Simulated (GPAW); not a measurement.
## PbO (Litharge): what the settings do to the optical spectrum

Settings are changed, step by step, from a base run on PbO (Litharge). The cell comes from an older database entry, whose edges can differ from later determinations, mostly by under a per cent.

Main program and level: GPAW 26.7.0; DFT, LDA, plane-wave PAW (GPAW data sets), scalar-relativistic, RPA, optical limit.

The database entry behind the starting cell differs from later determinations by our own check (an axis about 0.4 % long against later determinations), so it need not match the best structure at ambient conditions.

## 1. The structure

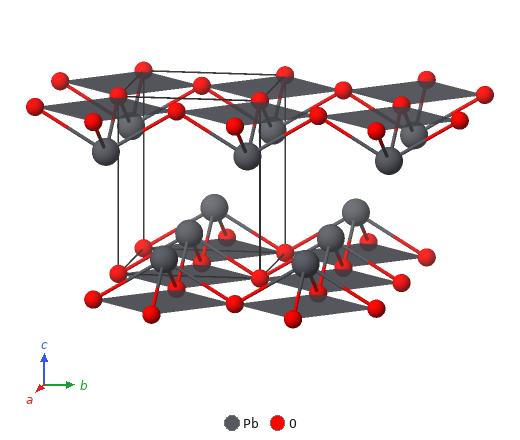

The starting structure, seen slightly off an axis (lead dark grey, oxygen red). 2×2×1 cells are drawn. Some periodic images of atoms are drawn too.

## 2. Ground state

The self-consistent density comes first; it also tells whether there is a gap, which decides the occupations and the need for a Drude term.

This step: DFT, LDA, plane-wave PAW (GPAW data sets), scalar-relativistic, ground state (GPAW 26.7.0).

Contents of gs.py:

```python
from ase import Atoms
from ase.dft.bandgap import bandgap
from gpaw import GPAW, PW, FermiDirac

atoms = Atoms(['Pb', 'Pb', 'O', 'O'],
              cell=[[3.990000000000, 0.000000000000, 0.000000000000],
                    [0.000000000000, 3.990000000000, 0.000000000000],
                    [0.000000000000, 0.000000000000, 5.010000000000]],
              scaled_positions=[[0.500000000000, 0.000000000000, 0.760000000000],
                                [0.000000000000, 0.500000000000, 0.240000000000],
                                [0.500000000000, 0.500000000000, 0.000000000000],
                                [0.000000000000, 0.000000000000, 0.000000000000]],
              pbc=[True, True, True])
atoms.calc = GPAW(mode=PW(400), xc='LDA', kpts={'size': (6, 6, 5), 'gamma': True},
                  occupations=FermiDirac(0.05), maxiter=150, txt='gs.txt')
print('energy (eV)', atoms.get_potential_energy())
print('Fermi level (eV)', atoms.calc.get_fermi_level())
print('valence electrons', atoms.calc.get_number_of_electrons())
print('gap (eV)', bandgap(atoms.calc, output=None)[0])
print('direct gap (eV)', bandgap(atoms.calc, direct=True, output=None)[0])
atoms.calc.write('gs.gpw')
```

Started as:

```bash
OMP_NUM_THREADS=1 python gs.py
```

Numbers of over 12 decimals in the logs are rounded to 6 here.

What it wrote:

```text
__  _  _
 | _ |_)|_||  |
 |__||  | ||/\| - 26.7.0

Versions:
  Python: 3.12.14
  ASE:    3.29.0
  Numpy:  2.5.5
  Scipy:  1.18.1
  Libxc:  7.0.0

Input parameters:
  mode=PW(ecut=400.0),
  kpts=MonkhorstPack(size=(6, 6, 5), gamma=True),
  maxiter=150,
  occupations=Occupations(name='fermi-dirac', width=0.05, fixmagmom=False),
  xc=XC(name='LDA')

Diagonalizing LCAO Hamiltonian
Converting LCAO to pw mode
   .---------.
[...]
|         24 |        11.663 |     0.000 |
|         25 |        11.663 |     0.000 |

Gap: 1.053 eV
Transition (v -> c):
  (s=0, k=0, n=19, [0.00, 0.00, 0.00]) -> (s=0, k=27, n=20, [0.50, 0.50, 0.00])
Direct/indirect transitions are different
Direct gap: 2.005 eV
Transition at: (s=0, k=27, n=19, [0.50, 0.50, 0.00])

--- standard output ---
energy (eV) -21.488638
Fermi level (eV) 5.764960
valence electrons 40.0
gap (eV) 1.052950
direct gap (eV) 2.005147
[key lines of the parts left out:]
Converged in 10 steps
Free energy:     -21.488638
dipole moment: (-28.102791, -28.102791, -28.383180)  # |e|*Ang
```

Elapsed: 19 s, on 1 thread of Arm Neoverse V1, shared host; peak memory 0.16 GiB.

Numbers from this step:

```
energy                 : -21.49 eV
Fermi energy           : 5.765 eV
gap on the k-mesh      : 1.053 eV
direct gap on the mesh : 2.005 eV
electrons              : 40
```

There is a gap, 1.05 eV on this mesh (points off the mesh can give less), so no carriers' term is needed.

## 3. Bands for the response

At the fixed density, many empty bands are solved on the mesh of the response, since the spectrum sums over them.

This step: DFT, LDA, plane-wave PAW (GPAW data sets), scalar-relativistic, bands at fixed density (GPAW 26.7.0).

Contents of nscf.py:

```python
from ase.dft.bandgap import bandgap
from gpaw import GPAW, FermiDirac

calc = GPAW('gs.gpw').fixed_density(kpts={'size': (8, 8, 6), 'gamma': True}, nbands=65, convergence={'bands': 59},
                                    occupations=FermiDirac(0.001), txt='nscf.txt')
print('gap (eV)', bandgap(calc, output=None)[0])
print('direct gap (eV)', bandgap(calc, direct=True, output=None)[0])
print('top band over the Fermi level (eV)', min(calc.get_eigenvalues(kpt=k)[58] for k in range(len(calc.get_ibz_k_points()))) - calc.get_fermi_level())
calc.write('full.gpw', mode='all')
```

Started as:

```bash
OMP_NUM_THREADS=1 python nscf.py
```

What it wrote:

```text
Diagonalizing LCAO Hamiltonian
Converting LCAO to pw mode
convergence criteria:
- Maximum integral of absolute [eigenst]ate change: 4e-08 eV^2 / valence electron
maximum number of iterations: 150

SCF iterations
|iter     |      energy | eigst |  dens |
|iter:   1||             | +3.36 |       |
|iter:   2||             | +2.19 |       |
|iter:   3||             | +1.15 |       |
[...]
|iter:  13||             | -6.78 |       |
|iter:  14||             | -7.32 |       |
|iter:  15||             | -7.76c|       |
SCF steps: 15
  __  _  _
 | _ |_)|_||  |
 |__||  | ||/\| - 26.7.0

Versions:
  Python: 3.12.14
  ASE:    3.29.0
  Numpy:  2.5.5
  Scipy:  1.18.1
  Libxc:  7.0.0

Input parameters:
  mode=PW(ecut=400.0),
  convergence={'bands': 59},
  gpts=array([20, 20, 24]),
  kpts=MonkhorstPack(size=(8, 8, 6), gamma=True),
  maxiter=150,
  nbands=65,
  occupations=Occupations(name='fermi-dirac', width=0.001, fixmagmom=False),
  parallel={},
  xc=XC(name='LDA')

--- standard output ---
gap (eV) 1.042279
direct gap (eV) 2.005147
top band over the Fermi level (eV) 28.738847
```

The job ended after 2.2 min (1 thread; peak memory 0.26 GiB).

Numbers from this step:

* gap on the k-mesh: 1.042 eV

## 4. Dielectric function, RPA

Transitions between filled and empty bands, summed over the zone, give the optical response, so mesh, band count and broadening shape it.

The induced potential is part of this response.

This step: DFT, LDA, plane-wave PAW (GPAW data sets), scalar-relativistic, RPA, optical limit (GPAW 26.7.0).

Contents of df.py:

```python
from gpaw.response.df import DielectricFunction

df = DielectricFunction('full.gpw', frequencies={'type': 'nonlinear', 'domega0': 0.03, 'omega2': 8},
                        ecut=50,
                        eta=0.1,
                        nbands=59,
                        txt='df.txt')
for direction in ['x', 'z']:
    df.get_dielectric_function(xc='RPA', direction=direction, filename=f'df_{direction}.csv')
```

Started as:

```bash
OMP_NUM_THREADS=1 python df.py
```

What it wrote:

```text
Using integrator: PointIntegrator
NonLinearFrequencyDescriptor(from 0.000 to 51.418 eV, 469 points)
Nonperiodic BCs:  [False False False]
Using integrator: PointIntegrator
NonLinearFrequencyDescriptor(from 0.000 to 51.418 eV, 469 points)
Nonperiodic BCs:  [False False False]

Calculating chi0 body with:
    Ground state adapter containing:
    Number of spins: 1
    Number of kpoints: 384
    Number of irreducible kpoints: 60
    Number of completely occupied states: 20
    Number of partially occupied states: 20

    Linear response parametrization:
    q_c: [0.0, 0.0, 0.0]
[...]
Calculating chi0 optical extensions with:
    Ground state adapter containing:
    Number of spins: 1
    Number of kpoints: 384
    Number of irreducible kpoints: 60
    Number of completely occupied states: 20
    Number of partially occupied states: 20

    Linear response parametrization:
    Number of frequency points: 469
    Planewave cutoff: 50.0
    Number of bands: 59
    Number of planewaves: 65
    Broadening (eta): 0.1
Integrating chi0 head and wings.

Symmetries of q_c:
    Direct symmetries (Uq -> q): 8
    Indirect symmetries (TUq -> q): 8
In total 16 allowed symmetries.

60 groups of equivalent kpoints. 84.375% reduction.

Integral kind: spectral function wings
```

It took 20 s on 1 thread; peak memory 0.31 GiB.

Numbers from this step:

| Item | Value |
| --- | --- |
| electronic dielectric constant ε∞, mean over x, y and z (by symmetry where fewer were run) | 6.644 |
| main peak of Im epsilon, first axis | 3.924 eV |
| centre of weight of the strongest loss peak in the window | 20.75 eV |

The Im ε has structure finer than the step of the table below, so its rows give means over 1 eV, whole bins alone (the curve runs from 0 to 28.7 eV). Peaks (eV: height): E ∥ x 3.9: 12.9, 4.5: 11.7, 5.5: 6.94; E ∥ z 4.4: 14.1, 5.5: 5.62, 7.0: 5.23.

Values under the direct gap are tails of Lorentzian lines. The Im ε by photon energy; means over each step:

```
photon energy (eV)   E ∥ x   E ∥ z
                 1  0.0775  0.0666
                 2   0.596   0.478
                 3    4.27    3.66
                 4    10.7    10.0
                 5    7.03    7.06
                 6    5.64    3.93
                 7    4.46    4.32
                 8    2.42    2.38
                 9    2.17    1.44
                10    2.24    1.48
                11    1.71    1.75
                12   0.902    1.01
                13   0.803   0.676
                14    1.00   0.526
                15    1.34    1.04
                16    1.09   0.783
                17   0.794   0.512
                18   0.866   0.556
                19   0.847   0.699
                20   0.615   0.567
                21   0.517   0.577
                22   0.487   0.588
                23   0.639   0.676
                24   0.387   0.509
                25   0.314   0.434
                26   0.299   0.380
                27   0.258   0.392
                28   0.247   0.499
```

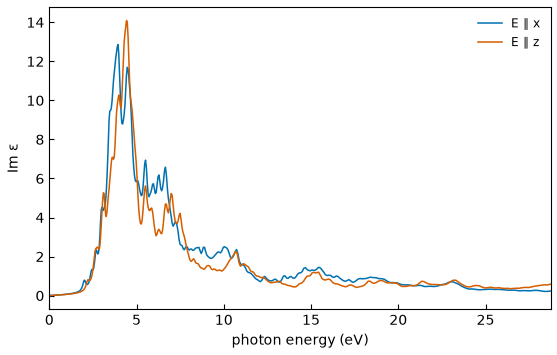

Im ε, plotted against photon energy.

## 5. Fewer bands

Against step 4, at the same geometry, the band count changes.

How many empty bands does the window need?

Edit df.py of step 4 so:

```diff
@@ -5,5 +5,5 @@
                         eta=0.1,
-                        nbands=59,
+                        nbands=33,
                         txt='df.txt')
-for direction in ['x', 'z']:
+for direction in ['x']:
     df.get_dielectric_function(xc='RPA', direction=direction, filename=f'df_{direction}.csv')
```

Started as:

```bash
OMP_NUM_THREADS=1 python df.py
```

What it wrote:

```text
Using integrator: PointIntegrator
NonLinearFrequencyDescriptor(from 0.000 to 36.247 eV, 421 points)
Nonperiodic BCs:  [False False False]
Using integrator: PointIntegrator
NonLinearFrequencyDescriptor(from 0.000 to 36.247 eV, 421 points)
Nonperiodic BCs:  [False False False]

Calculating chi0 body with:
    Ground state adapter containing:
    Number of spins: 1
    Number of kpoints: 384
    Number of irreducible kpoints: 60
    Number of completely occupied states: 20
    Number of partially occupied states: 20

    Linear response parametrization:
    q_c: [0.0, 0.0, 0.0]
[...]
Calculating chi0 optical extensions with:
    Ground state adapter containing:
    Number of spins: 1
    Number of kpoints: 384
    Number of irreducible kpoints: 60
    Number of completely occupied states: 20
    Number of partially occupied states: 20

    Linear response parametrization:
    Number of frequency points: 421
    Planewave cutoff: 50.0
    Number of bands: 33
    Number of planewaves: 65
    Broadening (eta): 0.1
Integrating chi0 head and wings.

Symmetries of q_c:
    Direct symmetries (Uq -> q): 8
    Indirect symmetries (TUq -> q): 8
In total 16 allowed symmetries.

60 groups of equivalent kpoints. 84.375% reduction.

Integral kind: spectral function wings
```

It took 11 s on 1 thread; peak memory 0.3 GiB.

Read-outs, printed or worked out from the files:

```
electronic dielectric constant ε∞ along x : 6.747
main peak of Im epsilon, first axis       : 3.926 eV
```

The runs together. The Im ε by photon energy; read off at these points:

```
photon energy (eV)  base run  fewer bands
               0.0         0            0
               1.0    0.0722       0.0717
               2.0     0.775        0.771
               3.0      4.47         4.41
               4.0      12.0         11.9
               4.5      11.6         11.6
               5.0      5.85         5.90
               5.5      6.88         6.93
               6.0      5.59         5.59
               6.7      6.25         6.32
               7.0      3.97         4.04
               8.0      2.36         2.41
               9.0      2.15         2.20
              10.0      2.48         2.56
              11.0      1.60         1.73
              12.0     0.765            -
              13.0     0.823            -
              14.0     0.893            -
              15.0      1.29            -
              16.0      1.04            -
              17.0     0.745            -
              18.0     0.863            -
              19.0     0.867            -
              20.0     0.626            -
              21.0     0.508            -
              22.0     0.467            -
              23.0     0.712            -
              24.0     0.349            -
              25.0     0.316            -
              26.0     0.303            -
              27.0     0.248            -
              28.0     0.264            -
```

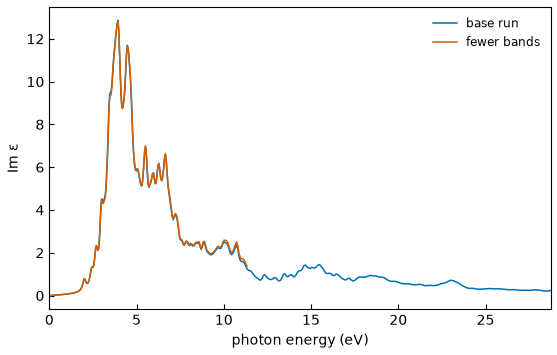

Im ε, plotted against photon energy.

ε∞ along x goes from 6.85 to 6.75 and the main peak hardly moves (3.924 to 3.926 eV), at about the same cost with the bands' step included (this step alone took 11 s, against 20 s). The two runs hold different numbers of directions, so their times don't compare closely.

## 6. Bootstrap kernel with scissors of 1 eV

A long-range kernel whose strength is iterated with ε.

This step: DFT, LDA, plane-wave PAW (GPAW data sets), scalar-relativistic, linear-response TDDFT with the bootstrap kernel, optical limit (GPAW 26.7.0).

Contents of df.py:

```python
from gpaw.response.df import DielectricFunction

df = DielectricFunction('full.gpw', frequencies={'type': 'nonlinear', 'domega0': 0.03, 'omega2': 8},
                        ecut=50,
                        eta=0.1,
                        nbands=59,
                        eshift=1,
                        txt='df.txt')
for direction in ['x']:
    df.get_dielectric_function(xc='Bootstrap', direction=direction, filename=f'df_{direction}.csv')
```

Started as:

```bash
OMP_NUM_THREADS=1 python df.py
```

What it wrote:

```text
Using integrator: PointIntegrator
NonLinearFrequencyDescriptor(from 0.000 to 51.418 eV, 469 points)
Nonperiodic BCs:  [False False False]
Using integrator: PointIntegrator
NonLinearFrequencyDescriptor(from 0.000 to 51.418 eV, 469 points)
Nonperiodic BCs:  [False False False]

Calculating chi0 body with:
    Ground state adapter containing:
    Number of spins: 1
    Number of kpoints: 384
    Number of irreducible kpoints: 60
    Number of completely occupied states: 20
    Number of partially occupied states: 20

    Linear response parametrization:
    q_c: [0.0, 0.0, 0.0]
[...]
Calculating chi0 optical extensions with:
    Ground state adapter containing:
    Number of spins: 1
    Number of kpoints: 384
    Number of irreducible kpoints: 60
    Number of completely occupied states: 20
    Number of partially occupied states: 20

    Linear response parametrization:
    Number of frequency points: 469
    Planewave cutoff: 50.0
    Number of bands: 59
    Number of planewaves: 65
    Broadening (eta): 0.1
Integrating chi0 head and wings.

Symmetries of q_c:
    Direct symmetries (Uq -> q): 8
    Indirect symmetries (TUq -> q): 8
In total 16 allowed symmetries.

60 groups of equivalent kpoints. 84.375% reduction.

Integral kind: spectral function wings
```

The job ended after 20 s (1 thread; peak memory 0.31 GiB).

This step gave:

- electronic dielectric constant ε∞ along x: 6.659
- main peak of Im epsilon, first axis: 4.432 eV
- centre of weight of the strongest loss peak in the window: 21.78 eV

The Im ε has structure finer than the step of the table below, so its rows give means over 2 eV, whole bins alone (the curve runs from 0 to 28.7 eV). Peaks (eV: height): base run 3.9: 12.9, 4.5: 11.7, 5.5: 6.94; bootstrap kernel with scissors of 1 eV 4.4: 16.6, 5.4: 11.9.

The runs together. Table of Im ε by photon energy; means over each step:

```
photon energy (eV)  base run  bootstrap kernel with scissors of 1 eV
                 2     0.937                                   0.215
                 4      8.98                                    8.23
                 6      5.61                                    7.24
                 8      2.67                                    3.84
                10      2.13                                    2.12
                12     0.996                                    1.54
                14      1.04                                   0.826
                16      1.09                                    1.21
                18     0.845                                   0.826
                20     0.637                                   0.789
                22     0.527                                   0.506
                24     0.433                                   0.544
                26     0.296                                   0.312
```

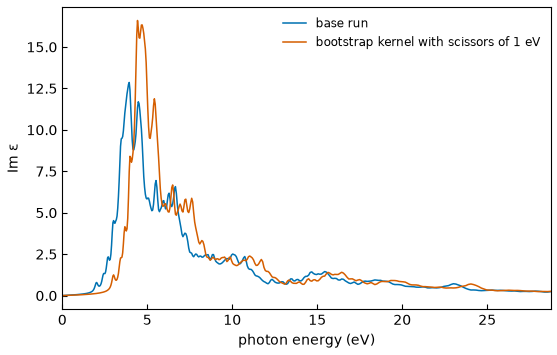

Im ε against photon energy.

ε∞ along x goes from 6.85 to 6.66, the main peak goes from 3.92 to 4.43 eV and the centre of weight of the strongest loss peak goes from 20.8 to 21.8 eV, at about the same cost with the bands' step included (this step alone took 20 s, against 20 s). Kernel and scissors change together here, so their effects are mixed. The two runs hold different numbers of directions, so their times don't compare closely.

[end of part 1 of 2]

[Machine, clock and banner lines and Python warnings are left out of the logs.]

[Logs are printed without paths, hosts, clocks, repeated set-up lines and the standing remarks that a program may print on its own settings, such as how far it seeks lower states.]

[Hosts, paths, dates, database ids (printed as entryN), source tags and the programs' standing remarks are cut or masked in the printed files.]
